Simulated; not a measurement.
# C2HCl2F3: Born-Oppenheimer dynamics

What does C2HCl2F3 do in its first 100 fs with a Langevin thermostat, with the temperature set to 500 K?

Program: an electronic-structure code, Gaussian basis. Level of theory: revPBE/6-31G* with D3(BJ) with three-body dispersion. These are calculated values, not measurements.

**1. Structure used throughout**

The structure was relaxed beforehand with PBE0-D4 in a triple-zeta def2 set.

8 atoms, charge 0, spin multiplicity 1.

Atoms are counted from 1 here; the program's logs count them from 0.

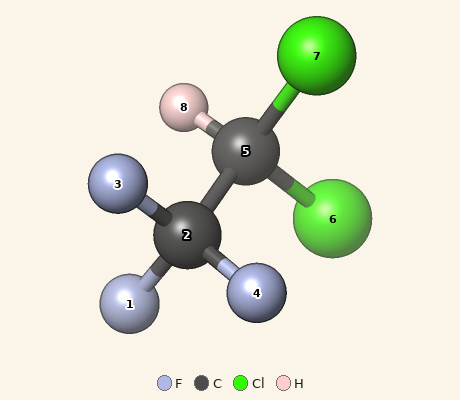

The geometry (fluorine light blue, carbon dark grey, chlorine green, hydrogen pink); atoms are numbered from 1 in the order of the file.

**2. Dynamics**

The input, in.yaml:

```yaml
crystal:
  periodic: [false, false, false]
  atoms:
    - {symbol: F, position_ang: [-0.219016, -1.334750, 1.157113]}
    - {symbol: C, position_ang: [0.179787, -0.765065, 0.020535]}
    - {symbol: F, position_ang: [1.491717, -0.966376, -0.096562]}
    - {symbol: F, position_ang: [-0.430683, -1.366686, -0.989279]}
    - {symbol: C, position_ang: [-0.109666, 0.739518, 0.067645]}
    - {symbol: Cl, position_ang: [-1.826914, 1.018605, 0.310040]}
    - {symbol: Cl, position_ang: [0.490537, 1.517624, -1.388344]}
    - {symbol: H, position_ang: [0.424229, 1.157119, 0.918844]}
basis:
  gaussian: {orbitals: "6-31G*"}
hamiltonian: {xc: {name: revPBE}, dispersion: d3bjatm}
md: {timestep: 2 fs, n_steps: 50, ensemble: nvt_langevin, temperature: 500, initial_velocities: maxwell_boltzmann, friction: 0.01, seed: 911}
```

Launch:

```
> dft run in.yaml --threads 4 --pin off --events-out ev --progress --plain --max-ram 10444MiB
```

Output:

```text
Functional definition: revPBE
  name "revPBE"
  cite "Zhang & Yang, Phys. Rev. Lett. 80, 890 (1998) doi:10.1103/PhysRevLett.80.890"
  cite "Perdew, Burke & Ernzerhof, Phys. Rev. Lett. 77, 3865 (1996) doi:10.1103/PhysRevLett.77.3865"
  parameter kappa = 1.245
  parameter beta = 0.06672455060314922
  exchange = pbe_x(kappa = kappa, mu = beta*pi^2/3)
  correlation = pbe_c(beta = beta)
1204 factors; their error is unknown
mean field evaluation 1: about -35274.7857 eV, gradient 3.8e1 eV
mean field evaluation 2: about -35271.8583 eV, gradient 5.7e1 eV
mean field evaluation 4: about -35277.0247 eV, gradient 8.9e-1 eV
mean field evaluation 8: about -35277.0233 eV, gradient 3.2e-2 eV
mean field evaluation 16: about -35276.9394 eV, gradient 1.7e-4 eV
mean field -35276.93942480 eV, -1296.4036122930 hartree, gradient 2.5e-5 eV, S^2 0.000000; 0 other end points of the search recorded, 0 dependent functions left out
the calculation of the forces begins
reference -35276.93945005 eV, -1296.4036132209 hartree; 37, 37 occupied and 78, 78 virtual orbitals, 1204 factors
md step     0: t =     0.00 fs  T =   437.5 K  F+E_penalty+E_count = -35277.46629372 eV  E_kin = 0.452410 eV  (28 SCF iters)
these checks for a lower state are left out or cut short: starts, cluster_reference, orbital_swaps, neighbouring_geometries, increment
1204 factors; their error is unknown
mean field -35276.89811374 eV, -1296.4020941396 hartree, gradient 2.4e-5 eV, S^2 0.000000; 0 other end points of the search recorded, 0 dependent functions left out
the calculation of the forces begins
reference -35276.89813895 eV, -1296.4020950659 hartree; 37, 37 occupied and 78, 78 virtual orbitals, 1204 factors
md step     1: t =     2.00 fs  T =   384.4 K  F+E_penalty+E_count = -35277.42533298 eV  E_kin = 0.397546 eV  (30 SCF iters, 5 dispersion substeps)
these checks for a lower state are left out or cut short: starts, cluster_reference, orbital_swaps, neighbouring_geometries, increment
1204 factors; their error is unknown
mean field evaluation 32: about -35276.7823 eV, gradient 2.2e-5 eV
mean field -35276.78233846 eV, -1296.3978394767 hartree, gradient 2.2e-5 eV, S^2 0.000000; 0 other end points of the search recorded, 0 dependent functions left out
the calculation of the forces begins
reference -35276.78236365 eV, -1296.3978404021 hartree; 37, 37 occupied and 78, 78 virtual orbitals, 1204 factors
md step     2: t =     4.00 fs  T =   307.5 K  F+E_penalty+E_count = -35277.30971313 eV  E_kin = 0.318031 eV  (31 SCF iters, 5 dispersion substeps)
[... from here on, the SCF cycles and remarks between the steps are left out ...]
md step     3: t =     6.00 fs  T =   217.7 K  F+E_penalty+E_count = -35277.19855772 eV  E_kin = 0.225092 eV  (30 SCF iters, 5 dispersion substeps)
md step     4: t =     8.00 fs  T =   233.9 K  F+E_penalty+E_count = -35277.18374484 eV  E_kin = 0.241855 eV  (30 SCF iters, 5 dispersion substeps)
md step     5: t =    10.00 fs  T =   273.8 K  F+E_penalty+E_count = -35277.26865526 eV  E_kin = 0.283120 eV  (31 SCF iters, 5 dispersion substeps)
md step     6: t =    12.00 fs  T =   347.8 K  F+E_penalty+E_count = -35277.34524033 eV  E_kin = 0.359656 eV  (31 SCF iters, 5 dispersion substeps)
md step     7: t =    14.00 fs  T =   317.4 K  F+E_penalty+E_count = -35277.33889338 eV  E_kin = 0.328166 eV  (32 SCF iters, 5 dispersion substeps)
md step     8: t =    16.00 fs  T =   299.7 K  F+E_penalty+E_count = -35277.30245644 eV  E_kin = 0.309948 eV  (31 SCF iters, 5 dispersion substeps)
md step     9: t =    18.00 fs  T =   250.4 K  F+E_penalty+E_count = -35277.22478289 eV  E_kin = 0.258929 eV  (31 SCF iters, 5 dispersion substeps)
md step    10: t =    20.00 fs  T =   253.0 K  F+E_penalty+E_count = -35277.21239757 eV  E_kin = 0.261649 eV  (31 SCF iters, 5 dispersion substeps)
md step    11: t =    22.00 fs  T =   266.2 K  F+E_penalty+E_count = -35277.25423459 eV  E_kin = 0.275239 eV  (31 SCF iters, 5 dispersion substeps)
md step    12: t =    24.00 fs  T =   305.1 K  F+E_penalty+E_count = -35277.27659620 eV  E_kin = 0.315466 eV  (31 SCF iters, 5 dispersion substeps)
md step    13: t =    26.00 fs  T =   304.6 K  F+E_penalty+E_count = -35277.31375973 eV  E_kin = 0.314984 eV  (31 SCF iters, 5 dispersion substeps)
md step    14: t =    28.00 fs  T =   283.0 K  F+E_penalty+E_count = -35277.30157065 eV  E_kin = 0.292667 eV  (32 SCF iters, 5 dispersion substeps)
md step    15: t =    30.00 fs  T =   266.3 K  F+E_penalty+E_count = -35277.25883374 eV  E_kin = 0.275373 eV  (31 SCF iters, 5 dispersion substeps)
md step    16: t =    32.00 fs  T =   312.1 K  F+E_penalty+E_count = -35277.30320002 eV  E_kin = 0.322782 eV  (31 SCF iters, 5 dispersion substeps)
md step    17: t =    34.00 fs  T =   363.6 K  F+E_penalty+E_count = -35277.32788582 eV  E_kin = 0.375997 eV  (30 SCF iters, 5 dispersion substeps)
md step    18: t =    36.00 fs  T =   412.9 K  F+E_penalty+E_count = -35277.38792607 eV  E_kin = 0.426944 eV  (50 SCF iters, 5 dispersion substeps)
md step    19: t =    38.00 fs  T =   455.6 K  F+E_penalty+E_count = -35277.38097814 eV  E_kin = 0.471170 eV  (32 SCF iters, 5 dispersion substeps)
md step    20: t =    40.00 fs  T =   366.4 K  F+E_penalty+E_count = -35277.28927856 eV  E_kin = 0.378871 eV  (30 SCF iters, 5 dispersion substeps)
md step    21: t =    42.00 fs  T =   295.1 K  F+E_penalty+E_count = -35277.24080182 eV  E_kin = 0.305196 eV  (31 SCF iters, 5 dispersion substeps)
md step    22: t =    44.00 fs  T =   246.3 K  F+E_penalty+E_count = -35277.21292945 eV  E_kin = 0.254668 eV  (31 SCF iters, 5 dispersion substeps)
md step    23: t =    46.00 fs  T =   287.9 K  F+E_penalty+E_count = -35277.27413315 eV  E_kin = 0.297672 eV  (31 SCF iters, 5 dispersion substeps)
md step    24: t =    48.00 fs  T =   321.2 K  F+E_penalty+E_count = -35277.34823680 eV  E_kin = 0.332166 eV  (31 SCF iters, 5 dispersion substeps)
md step    25: t =    50.00 fs  T =   322.2 K  F+E_penalty+E_count = -35277.33672556 eV  E_kin = 0.333186 eV  (31 SCF iters, 5 dispersion substeps)
md step    26: t =    52.00 fs  T =   243.6 K  F+E_penalty+E_count = -35277.28992056 eV  E_kin = 0.251950 eV  (31 SCF iters, 5 dispersion substeps)
md step    27: t =    54.00 fs  T =   202.9 K  F+E_penalty+E_count = -35277.23244757 eV  E_kin = 0.209837 eV  (31 SCF iters, 5 dispersion substeps)
md step    28: t =    56.00 fs  T =   214.1 K  F+E_penalty+E_count = -35277.21741357 eV  E_kin = 0.221388 eV  (31 SCF iters, 5 dispersion substeps)
md step    29: t =    58.00 fs  T =   259.2 K  F+E_penalty+E_count = -35277.24119081 eV  E_kin = 0.268026 eV  (31 SCF iters, 5 dispersion substeps)
md step    30: t =    60.00 fs  T =   301.9 K  F+E_penalty+E_count = -35277.27805413 eV  E_kin = 0.312228 eV  (31 SCF iters, 5 dispersion substeps)
md step    31: t =    62.00 fs  T =   365.1 K  F+E_penalty+E_count = -35277.32462197 eV  E_kin = 0.377502 eV  (31 SCF iters, 5 dispersion substeps)
md step    32: t =    64.00 fs  T =   363.0 K  F+E_penalty+E_count = -35277.31803554 eV  E_kin = 0.375320 eV  (31 SCF iters, 5 dispersion substeps)
md step    33: t =    66.00 fs  T =   322.9 K  F+E_penalty+E_count = -35277.31020752 eV  E_kin = 0.333914 eV  (31 SCF iters, 5 dispersion substeps)
md step    34: t =    68.00 fs  T =   389.5 K  F+E_penalty+E_count = -35277.31980549 eV  E_kin = 0.402748 eV  (31 SCF iters, 5 dispersion substeps)
md step    35: t =    70.00 fs  T =   409.6 K  F+E_penalty+E_count = -35277.33904365 eV  E_kin = 0.423537 eV  (31 SCF iters, 5 dispersion substeps)
md step    36: t =    72.00 fs  T =   413.1 K  F+E_penalty+E_count = -35277.40523336 eV  E_kin = 0.427183 eV  (30 SCF iters, 5 dispersion substeps)
md step    37: t =    74.00 fs  T =   417.3 K  F+E_penalty+E_count = -35277.40287739 eV  E_kin = 0.431471 eV  (31 SCF iters, 5 dispersion substeps)
md step    38: t =    76.00 fs  T =   408.6 K  F+E_penalty+E_count = -35277.33824089 eV  E_kin = 0.422556 eV  (30 SCF iters, 5 dispersion substeps)
md step    39: t =    78.00 fs  T =   291.4 K  F+E_penalty+E_count = -35277.23740742 eV  E_kin = 0.301330 eV  (30 SCF iters, 5 dispersion substeps)
md step    40: t =    80.00 fs  T =   209.9 K  F+E_penalty+E_count = -35277.15274520 eV  E_kin = 0.217038 eV  (29 SCF iters, 5 dispersion substeps)
md step    41: t =    82.00 fs  T =   230.0 K  F+E_penalty+E_count = -35277.12505588 eV  E_kin = 0.237809 eV  (30 SCF iters, 5 dispersion substeps)
md step    42: t =    84.00 fs  T =   280.3 K  F+E_penalty+E_count = -35277.16157886 eV  E_kin = 0.289807 eV  (30 SCF iters, 5 dispersion substeps)
md step    43: t =    86.00 fs  T =   350.1 K  F+E_penalty+E_count = -35277.22232074 eV  E_kin = 0.362058 eV  (30 SCF iters, 5 dispersion substeps)
md step    44: t =    88.00 fs  T =   305.8 K  F+E_penalty+E_count = -35277.23038316 eV  E_kin = 0.316203 eV  (30 SCF iters, 5 dispersion substeps)
md step    45: t =    90.00 fs  T =   338.7 K  F+E_penalty+E_count = -35277.21212203 eV  E_kin = 0.350226 eV  (31 SCF iters, 5 dispersion substeps)
md step    46: t =    92.00 fs  T =   386.0 K  F+E_penalty+E_count = -35277.19427088 eV  E_kin = 0.399175 eV  (31 SCF iters, 5 dispersion substeps)
md step    47: t =    94.00 fs  T =   374.9 K  F+E_penalty+E_count = -35277.22450490 eV  E_kin = 0.387725 eV  (30 SCF iters, 5 dispersion substeps)
md step    48: t =    96.00 fs  T =   479.0 K  F+E_penalty+E_count = -35277.31562383 eV  E_kin = 0.495284 eV  (30 SCF iters, 5 dispersion substeps)
md step    49: t =    98.00 fs  T =   590.0 K  F+E_penalty+E_count = -35277.39226554 eV  E_kin = 0.610120 eV  (30 SCF iters, 5 dispersion substeps)
these checks for a lower state are left out or cut short: starts, cluster_reference, orbital_swaps, neighbouring_geometries, increment
1204 factors; their error is unknown
mean field -35276.87748118 eV, -1296.4013359071 hartree, gradient 7.8e-6 eV, S^2 0.000000; 0 other end points of the search recorded, 0 dependent functions left out
the calculation of the forces begins
reference -35276.87750658 eV, -1296.4013368404 hartree; 37, 37 occupied and 78, 78 virtual orbitals, 1204 factors
1204 factors; their error is unknown
mean field evaluation 416: about -35276.8775 eV, gradient 4.3e-3 eV
mean field -35276.87748118 eV, -1296.4013359071 hartree, gradient 8.9e-6 eV, S^2 0.000000; 1 other end points of the search recorded, 0 dependent functions left out
the calculation of the forces begins
reference -35276.87750658 eV, -1296.4013368404 hartree; 37, 37 occupied and 78, 78 virtual orbitals, 1204 factors
md step    50: t =   100.00 fs  T =   585.7 K  F+E_penalty+E_count = -35277.40130614 eV  E_kin = 0.605642 eV  (49 SCF iters, 5 dispersion substeps)
Total energy: -35277.40133154 eV, -1296.4205870526 hartree
Atom 0 at    -0.110207    -1.404746     1.121065 Å, force    -0.692795    -0.479783    -0.510775 eV/Å
Atom 1 at     0.148105    -0.804130    -0.073742 Å, force     2.069800     1.414046     1.051168 eV/Å
Atom 2 at     1.495316    -1.024587    -0.298328 Å, force    -0.503439    -0.103807    -0.266742 eV/Å
Atom 3 at    -0.550345    -1.248916    -1.111049 Å, force    -0.410277    -0.578999     0.179845 eV/Å
Atom 4 at    -0.028636     0.747344     0.154381 Å, force     0.285590    -0.802394    -0.612121 eV/Å
Atom 5 at    -1.715361     1.053119     0.497675 Å, force    -0.991666     0.336680     0.528682 eV/Å
Atom 6 at     0.453614     1.589931    -1.347394 Å, force     0.361812     0.315345    -0.137920 eV/Å
Atom 7 at     0.607051     1.079770     0.995494 Å, force    -0.119025    -0.101087    -0.232139 eV/Å
Dipole moment:     0.071395     0.034466     0.190653 e Å
```

Wall time 63 s (4 threads of Arm Neoverse V1, shared host).

**3. Frames and traces**

Every 4 steps, with energies from the start:

```
time (fs)  T (K)  potential (meV)  C2–C5 (Å)
      0.0    438              0.0      1.533
      8.0    234            282.5      1.440
     16.0    300            163.8      1.576
     24.0    305            189.7      1.590
     32.0    312            163.1      1.502
     40.0    366            177.0      1.553
     48.0    321            118.1      1.589
     56.0    214            248.9      1.610
     64.0    363            148.3      1.623
     72.0    413             61.1      1.581
     80.0    210            313.5      1.493
     88.0    306            235.9      1.478
     96.0    479            150.7      1.569
```

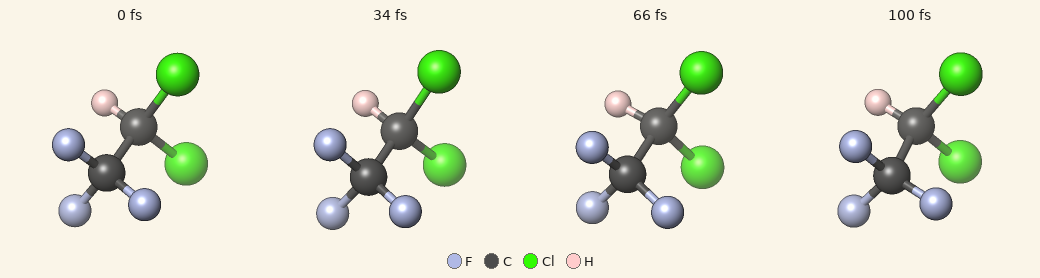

Four frames; sticks are those of the first frame.

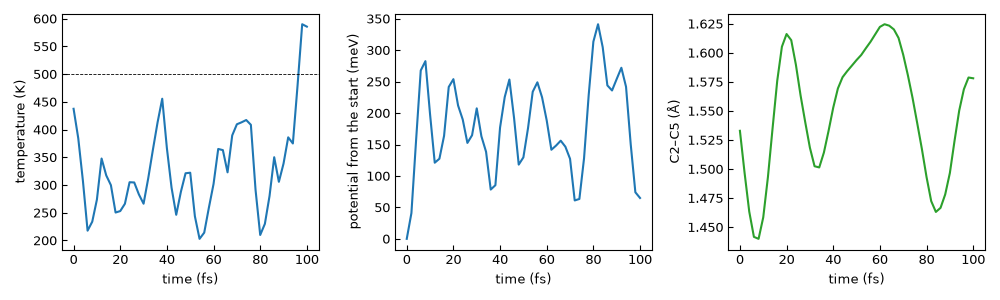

Temperature (the set value dashed), potential energy and the bond that swings most.

Positions (Å) and forces (eV/Å) at 100.0 fs:

```xyz
8

F    -0.110   -1.405    1.121   -0.693   -0.480   -0.511
C     0.148   -0.804   -0.074    2.070    1.414    1.051
F     1.495   -1.025   -0.298   -0.503   -0.104   -0.267
F    -0.550   -1.249   -1.111   -0.410   -0.579    0.180
C    -0.029    0.747    0.154    0.286   -0.802   -0.612
Cl   -1.715    1.053    0.498   -0.992    0.337    0.529
Cl    0.454    1.590   -1.347    0.362    0.315   -0.138
H     0.607    1.080    0.995   -0.119   -0.101   -0.232
```

**4. Outcome**

| quantity | value |
| --- | --- |
| length | 50 steps of 2.0 fs |
| temperature, first and last frame | 438, 586 K |
| temperature, second half | mean 348 K, from 203 to 590 K |
| swing of the potential | 341 meV |
| range of C2–C5 | 1.440 to 1.625 Å |

In words: The temperature starts at 438 K and ranges from 203 to 590 K; in so small a system it swings widely. The first value differs from the one set because the log counts other degrees of freedom than the draw of velocities did. C2–C5 swings most, by 0.18 Å; no bond breaks. A run of 100 fs gives no averages.
